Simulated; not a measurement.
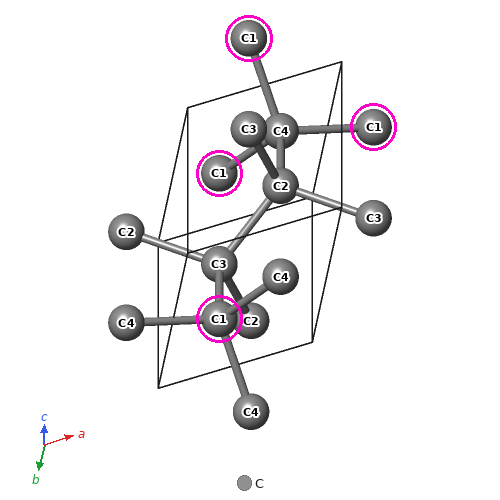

The system is C (P6_3/mmc, No. 194; 4 atoms in the cell); the picture shows the reference structure. Atom C1 is moved over a plane while all other atoms and the cell stay fixed (its periodic images move with it) (x along [1 0 0], y along [1 2 0], z along [0 0 1] of the conventional cell). The first coordinate is: shift of C1 along x; the second: shift of C1 along z. The scan uses a 5 × 5 grid; 15 points were computed and 10 follow by symmetry. Energies are in eV per cell, from the lowest grid point. The reference cell is the one listed in the database, not relaxed at this level. These are results of DFT PBE, scalar-relativistic, plane waves, PAW, not measurements. Settings: cutoff 420 eV, k-mesh 12×12×6 in the order of the run's cell vectors, methfessel-paxton smearing 0.2 eV, no spin polarisation.

Its coordinates:

```yaml
crystal:
  lattice:
    - [2.52210, 0.00000, 0.00000]
    - [-1.26105, 2.18420, 0.00000]
    - [0.00000, 0.00000, 4.11860]
  atoms:
    - { symbol: C, position: [0.33333, 0.66667, 0.06250] }
    - { symbol: C, position: [0.66667, 0.33333, 0.56250] }
    - { symbol: C, position: [0.33333, 0.66667, 0.43750] }
    - { symbol: C, position: [0.66667, 0.33333, 0.93750] }
```

Range: shift of C1 along x from −0.6 to 0.6 Å; shift of C1 along z from −0.6 to 0.6 Å.

Q: What landscape does the calculation give?

A: The lowest grid point is at shift of C1 along x = 0.0 Å, shift of C1 along z = 0.0 Å. It is the only kind of minimum in the scanned range. The highest grid point, shift of C1 along x = 0.0 Å, shift of C1 along z = 0.6 Å, lies 17.3 eV above the lowest. Near the minimum the curvatures are about 37 and 48 eV/Å² along the soft and the stiff direction.

```csv
"shift of C1 along z ↓, shift of C1 along x →",−0.6,−0.3,0.0,0.3,0.6
0.6,9.9,14.4,17.3,14.4,9.9
0.3,4.5,3.3,2.9,3.3,4.5
0.0,5.7,1.6,0.0,1.6,5.7
−0.3,10.9,4.1,1.8,4.1,10.9
−0.6,14.2,7.4,5.1,7.4,14.2
```

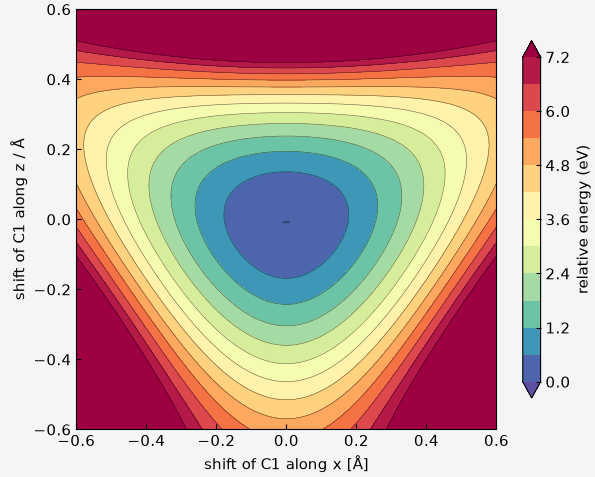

The picture shows filled contours, one colour for all values above the top of the scale. Between grid points the surface is interpolated.
